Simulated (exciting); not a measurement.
# Rb L₃-edge absorption of RbCl, all-electron BSE, part 2 of 2

How far do the exchange and direct terms reshape the Rb L₃ edge of RbCl?

exciting sodium; X-ray absorption, core-level Bethe-Salpeter equation, exchange and statically screened direct term, Tamm-Dancoff, all-electron LAPW+lo PBE.

So far. Step 6 (Exchange alone): Maxima (height): 5.1 eV (0.45), 6.6 eV (0.45), 10.1 eV (0.29), 14.5 eV (0.33) and 20.2 eV (0.29); 1 lower ones aren't listed. The spectrum is that of the independent-particle run within 1 %. Step 7 (Direct term alone): Maxima (height): -1.2 eV (1.00), -0.4 eV (0.93), 11.3 eV (0.24) and 16.2 eV (0.16). The spectrum is that of the singlet run within 1 %.

The database entry behind the starting cell differs from later determinations by our own check (about 0.5 % short), so it need not match the best structure at ambient conditions.

**9. A changed run**

In this try the input is made faulty on purpose, to show what that does.

File input.xml:

```
<input>
  <title>RbCl</title>
  <structure speciespath="." autormt="false" epslat="1.0e-5">
    <crystal>
      <basevect>0.0000000000 6.1869633309 6.1869633309</basevect>
      <basevect>6.1869633309 0.0000000000 6.1869633309</basevect>
      <basevect>6.1869633309 6.1869633309 0.0000000000</basevect>
    </crystal>
    <species speciesfile="Rb.xml" rmt="2.464">
      <atom coord="0.0000000000 0.0000000000 0.0000000000"/>
    </species>
    <species speciesfile="Cl.xml" rmt="2.300">
      <atom coord="0.5000000000 0.5000000000 0.5000000000"/>
    </species>
  </structure>
  <groundstate do="skip" xctype="GGA_PBE" ngridk="4 4 4" rgkmax="7" gmaxvr="14" nempty="8" swidth="0.001" maxscl="100" epsengy="1e-5"/>
  <xs xstype="BSE" ngridk="3 3 3" ngridq="3 3 3" vkloff="0.097 0.273 0.493" rgkmax="7" nempty="35" gqmax="3" lmaxapwwf="5" lmaxemat="3" broad="0.02352" tevout="true">
    <energywindow intv="64.115 65.732" points="439"/>
    <screening screentype="full" nempty="3"/>
    <BSE xas="true" xasspecies="1" xasatom="1" xasedge="L3" bsetype="singlet" nstlxas="1 31"/>
    <qpointset>
      <qpoint>0 0 0</qpoint>
    </qpointset>
    <plan>
      <doonly task="scrgeneigvec"/>
      <doonly task="scrwritepmat"/>
      <doonly task="screen"/>
      <doonly task="scrcoulint"/>
    </plan>
  </xs>
</input>
```

File input.xml for the last start (plan only):

```
  <plan>
    <doonly task="bse"/>
  </plan>
```

On the command line:

```bash
$ OMP_NUM_THREADS=1 mpirun -n 4 exciting
$ OMP_NUM_THREADS=4 exciting
```

Numbers of over 12 decimals in the logs are rounded to 6 here.

What it wrote:

```text
| EXCITING SODIUM started for task scrgeneigvec ( 401)                         =
One-shot GS runs for BSE calculations
One-shot GS runs for k+qmt/2 grids
Info(xsgeneigvec): Generating eigenvectors for Q-point      1
Using screening GS parameters.
Info(xsgeneigvec): Generation of eigenvectors finished
| EXCITING SODIUM started for task scrwritepmat ( 420)                         =
Info(writepmatxs): Momentum matrix elements finished
Info(scrwritepmat): Momentum matrix elements for screening finished
| EXCITING SODIUM started for task screen ( 430)                               =
[...]
Info(setup_bse_block): Setting up RR part of hamiltonian
Info(setup_bse_block): Singlet spin state
Info(bse): Diagonalizing RR Hamiltonian (TDA)
Info(bse): Invoking Lapack routine ZHEEVR
      3348 eigen solutions found in the interval:
         i1=       1 i2=    3348
Info(bse): Writing excition energies and oscillator strengths to text file.
Info(makespectrum_dist): Making spectrum using formula for coupling with time reversed AR basis.
Info(makespectrum_dist): Using formalism for vanishing momentum transfer.
Info(writederived): Writing quantities derived from the macroscopic dielectric function.
Info(bselauncher): Spectrum finished for iqmt=  1
Info(bselauncher): All done for BSE type singlet
```

Elapsed: 3 min, on 4 MPI ranks of Intel Xeon at 2.70GHz, shared host.

Wall time by task: scrgeneigvec 5.7 s, scrwritepmat 3.5 s, screen 7.1 s, scrcoulint 86 s, bse 71 s.

The input has a fault: far too few empty states in the screening. Against the singlet run the r.m.s. difference is 117 %. Moving the earlier curve by -2.2 eV leaves 40 %. The highest maximum lies at -3.2 eV (1.58), against -1.2 eV (1.00). The first bright state moves from -1.56 to -3.35 eV. Too few states underscreen, so the attraction is too strong.

```
E (eV)  first run  this run
  -8.0       0.02      0.04
  -7.0       0.02      0.06
  -6.0       0.03      0.10
  -5.0       0.04      0.21
  -4.0       0.07      0.72
  -3.0       0.15      1.55
  -2.0       0.47      0.70
  -1.0       0.96      0.23
   0.0       0.78      0.17
   1.0       0.40      0.19
   2.0       0.33      0.18
   3.0       0.25      0.14
   4.0       0.22      0.15
   5.0       0.21      0.14
   6.0       0.17      0.12
   7.0       0.17      0.12
   8.0       0.17      0.14
   9.0       0.16      0.13
  10.0       0.16      0.17
  11.0       0.23      0.18
  12.0       0.23      0.15
  13.0       0.19      0.13
  14.0       0.17      0.11
  15.0       0.14      0.11
  16.0       0.16      0.12
  17.0       0.14      0.10
  18.0       0.14      0.10
  19.0       0.13      0.08
  20.0       0.10      0.08
  21.0       0.10      0.07
  22.0       0.10      0.07
```

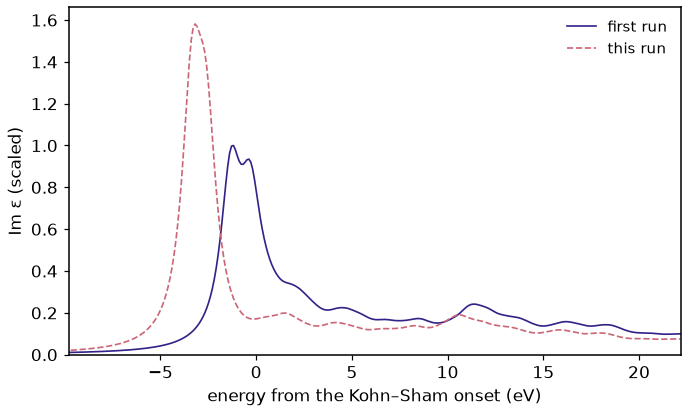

This run beside the first singlet run.

**10. Shipped basis**

Changed against the first singlet run: added local orbitals (Ha) from 0.9 to none.

Changes to input.xml since step 9:

```diff
@@ -17,4 +17,4 @@
   <xs xstype="BSE" ngridk="3 3 3" ngridq="3 3 3" vkloff="0.097 0.273 0.493" rgkmax="7" nempty="35" gqmax="3" lmaxapwwf="5" lmaxemat="3" broad="0.02352" tevout="true">
-    <energywindow intv="64.115 65.732" points="439"/>
-    <screening screentype="full" nempty="3"/>
+    <energywindow intv="64.116 65.733" points="439"/>
+    <screening screentype="full" nempty="56"/>
     <BSE xas="true" xasspecies="1" xasatom="1" xasedge="L3" bsetype="singlet" nstlxas="1 31"/>
@@ -24,2 +24,4 @@
     <plan>
+      <doonly task="xsgeneigvec"/>
+      <doonly task="writepmatxs"/>
       <doonly task="scrgeneigvec"/>
```

File input.xml for the exchange start (cutoff and plan only):

```
  gqmax="2"
  <plan>
    <doonly task="exccoulint"/>
  </plan>
```

File input.xml for the last start (plan only):

```
  <plan>
    <doonly task="bse"/>
  </plan>
```

On the command line:

```bash
$ OMP_NUM_THREADS=1 mpirun -n 4 exciting
$ OMP_NUM_THREADS=1 mpirun -n 4 exciting
$ OMP_NUM_THREADS=4 exciting
```

What it wrote:

```text
| EXCITING SODIUM started for task xsgeneigvec ( 301)                          =
One-shot GS runs for BSE calculations
One-shot GS runs for k+qmt/2 grids
Info(xsgeneigvec): Generating eigenvectors for Q-point      1
Info(xsgeneigvec): Generation of eigenvectors finished
| EXCITING SODIUM started for task writepmatxs ( 320)                          =
Info(writepmatxs): Momentum matrix elements finished
| EXCITING SODIUM started for task scrgeneigvec ( 401)                         =
One-shot GS runs for BSE calculations
One-shot GS runs for k+qmt/2 grids
[...]
Info(setup_bse_block): Setting up RR part of hamiltonian
Info(setup_bse_block): Singlet spin state
Info(bse): Diagonalizing RR Hamiltonian (TDA)
Info(bse): Invoking Lapack routine ZHEEVR
      3348 eigen solutions found in the interval:
         i1=       1 i2=    3348
Info(bse): Writing excition energies and oscillator strengths to text file.
Info(makespectrum_dist): Making spectrum using formula for coupling with time reversed AR basis.
Info(makespectrum_dist): Using formalism for vanishing momentum transfer.
Info(writederived): Writing quantities derived from the macroscopic dielectric function.
Info(bselauncher): Spectrum finished for iqmt=  1
Info(bselauncher): All done for BSE type singlet
```

Elapsed: 7.9 min, on 4 MPI ranks.

Wall time by task: xsgeneigvec 4.5 s, writepmatxs 7.4 s, scrgeneigvec 2.7 s, scrwritepmat 3.3 s, screen 10 s, scrcoulint 78 s, exccoulint 5.1 min, bse 57 s.

The spectrum differs from the singlet run by 14 % r.m.s. The highest maximum lies at -1.2 eV (0.88), against -1.2 eV (1.00). The linearised basis grows poor far above its energy parameter.

```
E (eV)  first run  this run
  -6.0       0.03      0.02
  -5.0       0.04      0.04
  -4.0       0.07      0.06
  -3.0       0.15      0.12
  -2.0       0.47      0.38
  -1.0       0.96      0.85
   0.0       0.78      0.74
   1.0       0.40      0.37
   2.0       0.33      0.30
   3.0       0.25      0.23
   4.0       0.22      0.19
   5.0       0.21      0.19
   6.0       0.17      0.15
   7.0       0.17      0.14
   8.0       0.17      0.14
   9.0       0.16      0.13
  10.0       0.16      0.13
  11.0       0.23      0.17
  12.0       0.23      0.19
  13.0       0.19      0.15
  14.0       0.17      0.14
  15.0       0.14      0.10
  16.0       0.16      0.12
  17.0       0.14      0.11
  18.0       0.14      0.10
  19.0       0.13      0.10
  20.0       0.10      0.08
  21.0       0.10      0.07
  22.0       0.10      0.07
```

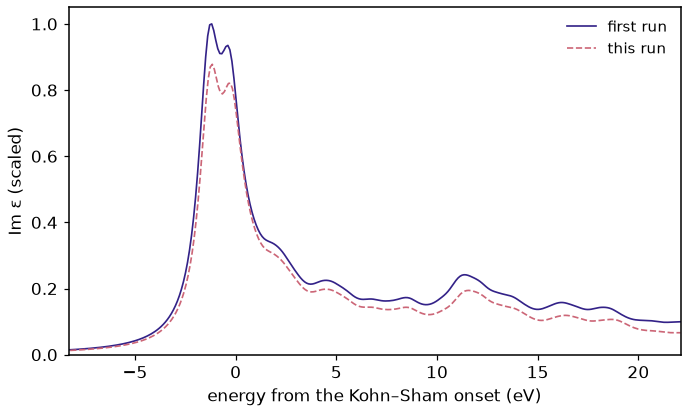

This run beside the first singlet run.

**11. From independent particles to the full kernel**

```
      level  curve passes 0.15 (eV)  highest maximum (eV)  its height
         IP                     2.4                   5.1        0.45
        RPA                     2.4                   6.6        0.45
direct only                    -2.9                  -1.2        1.00
    singlet                    -2.9                  -1.2        1.00
```

```
E (eV)    IP   RPA  direct only  singlet
  -6.0  0.01  0.01         0.03     0.03
  -5.0  0.01  0.01         0.04     0.04
  -4.0  0.01  0.01         0.07     0.07
  -3.0  0.01  0.01         0.15     0.15
  -2.0  0.01  0.01         0.47     0.47
  -1.0  0.02  0.02         0.96     0.96
   0.0  0.03  0.03         0.78     0.78
   1.0  0.06  0.06         0.40     0.40
   2.0  0.12  0.12         0.33     0.33
   3.0  0.17  0.17         0.25     0.25
   4.0  0.27  0.27         0.22     0.22
   5.0  0.45  0.45         0.21     0.21
   6.0  0.42  0.42         0.17     0.17
   7.0  0.44  0.44         0.17     0.17
   8.0  0.33  0.33         0.17     0.17
   9.0  0.29  0.29         0.16     0.16
  10.0  0.29  0.29         0.16     0.16
  11.0  0.26  0.26         0.23     0.23
  12.0  0.20  0.20         0.23     0.23
  13.0  0.22  0.22         0.19     0.19
  14.0  0.32  0.32         0.17     0.17
  15.0  0.32  0.32         0.14     0.14
  16.0  0.27  0.27         0.16     0.16
  17.0  0.23  0.23         0.14     0.14
  18.0  0.25  0.25         0.14     0.14
  19.0  0.23  0.23         0.13     0.13
  20.0  0.28  0.28         0.10     0.10
  21.0  0.24  0.24         0.10     0.10
  22.0  0.21  0.21         0.10     0.10
```

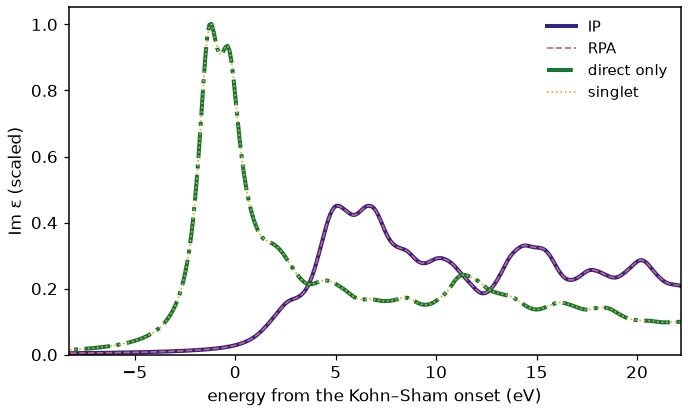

The spectrum at each level.

**12. What came out**

| Quantity | Value |
| --- | --- |
| absorber and edge | Rb L₃, atom 1 |
| surroundings | 6 Cl at 3.27 Å (octahedral, site symmetry m-3m) |
| first bright state | -1.56 eV from the Kohn–Sham onset, on this mesh |
| highest maximum | -1.2 eV |
| cost of the BSE run | 9 min on 4 MPI ranks of Intel Xeon at 2.70GHz, shared host; the last task ran on as many threads |

**Reading.** Is a core exciton bound? Yes on this mesh: the first bright state (over 5 % of the brightest) lies at -1.56 eV from the Kohn–Sham onset and at -2.03 eV from the lowest bare transition of its own mesh. Changing the half width (eV) from 0.64 to 0.16 alters the spectrum by 70 % r.m.s. Changing the added local orbitals (Ha) from 0.9 to none alters the spectrum by 14 % r.m.s. Exchange alone changes the independent-particle spectrum by 0.1 % r.m.s. Leaving exchange out of the full kernel changes the spectrum by 0.1 % r.m.s. With 27 k points the binding energies are rough, and fine structure above the first lines is partly noise of the mesh. The kernel cutoff is low for a compact core orbital, so the effect of exchange is a lower bound. The zero comes from the unshifted 4×4×4 ground-state mesh; it is exact only where the band minimum lies on that mesh. The conduction states carry no spin here, so the exchange coupling to the spinor core hole is only partly held. This core level is treated alone, with no coupling to its spin–orbit partner. The Kohn–Sham onset, 1757 eV, is no photon energy (tabulated edge of the element: 1804 eV): the scale needs a rigid shift. Bands and screening come from semilocal DFT, whose small gap overscreens. Vibrations and energy-dependent lifetimes are left out. The structure is a published determination, not relaxed.

[Banner, clock and machine lines of the logs are left out without a mark of their own.]

[Logs are printed without paths, hosts, clocks, repeated set-up lines and the standing remarks that a program may print on its own settings, such as how far it seeks lower states.]

[Hosts, paths, dates, database ids (printed as entryN), source tags and the programs' standing remarks are cut or masked in the printed files.]
